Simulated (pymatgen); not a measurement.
# KP with part of its P replaced by Sb

KP in the orthorhombic space group P2₁2₁2₁; a = 6.016 Å, b = 6.500 Å and c = 11.288 Å. Kinematic patterns for X-rays of 0.6199 Å, with 5 %, 20 % and 30 % of the P atoms replaced at random by Sb. Each pattern is scaled to its strongest line.

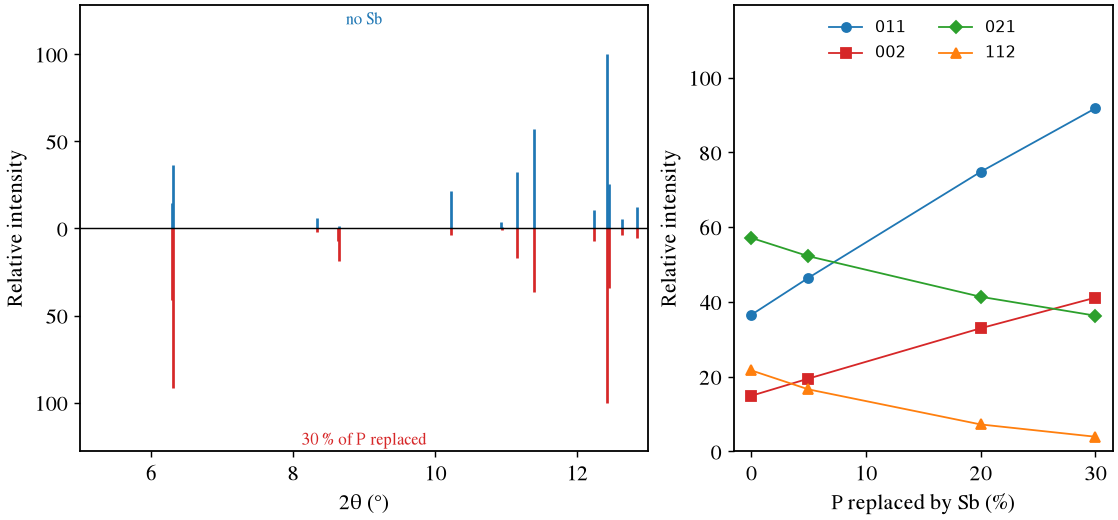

(011) at 6.31° changes most, from 36 % of the strongest line to 92 %. Sb has 51 electrons, P 15, so the site scatters X-rays more strongly, and lines in which it adds to or cancels the other atoms grow or fade. The cell was kept fixed, so the lines stay where they are; in a real solid solution the lattice constants would change too and shift them.

Values given without a source come from calculations.

Measured cost of the runs behind these results (pymatgen, X-ray powder pattern, KP): 4 runs, 2 to 2.1 s each, on 1 thread of Arm Neoverse N1, shared host.
